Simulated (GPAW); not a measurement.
# Real and imaginary parts of ε for BN

Qingsongite (BN), space group F4̄3m (No. 216); a = 3.602 Å. The run used PBE in GPAW, with local fields in the random-phase approximation (RPA), on a mesh of 24 × 24 × 24 k-points, with Lorentzian lines of 0.20 eV full width, widened afterwards by a Gaussian of 0.38 eV to dampen the ripples of the k-mesh.

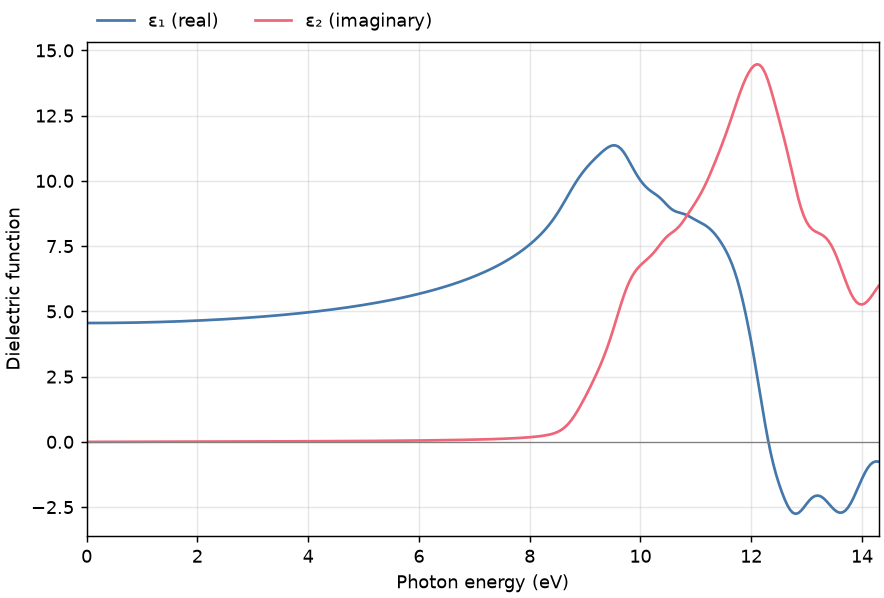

**What refractive index does the plot give for light well below the gap?** √4.55 = 2.13.

**At which photon energy is ε₂ largest?** At 12.1 eV.

Small bumps, above all near the onset, can be left over from the k-mesh. Excitons are missing, so measured absorption is stronger near its onset. The smallest gap of all, 4.36 eV on the mesh, is indirect; the weak absorption that sets in there needs phonons and is missing here. PBE as a rule gives too small gaps, so direct absorption probably starts at a higher energy in the real crystal.

Unless a measurement is named, the values are calculated.

Measured cost of this study's runs, whether or not they are used above (GPAW, PBE, BN, 2 atoms, cutoff 450 eV), all on 1 thread of Arm Neoverse V1, shared host:

| run | k-mesh | local-field cutoff | wall time |
| --- | --- | --- | --- |
| SCF | 11×11×11 | – | 5.1 s |
| states at fixed density | 24×24×24 | – | 39 s |
| dielectric function | 24×24×24 | 60 eV | 7.5 s |

Each time is that of one step. Some steps read the files of earlier runs, which need not all be listed here.
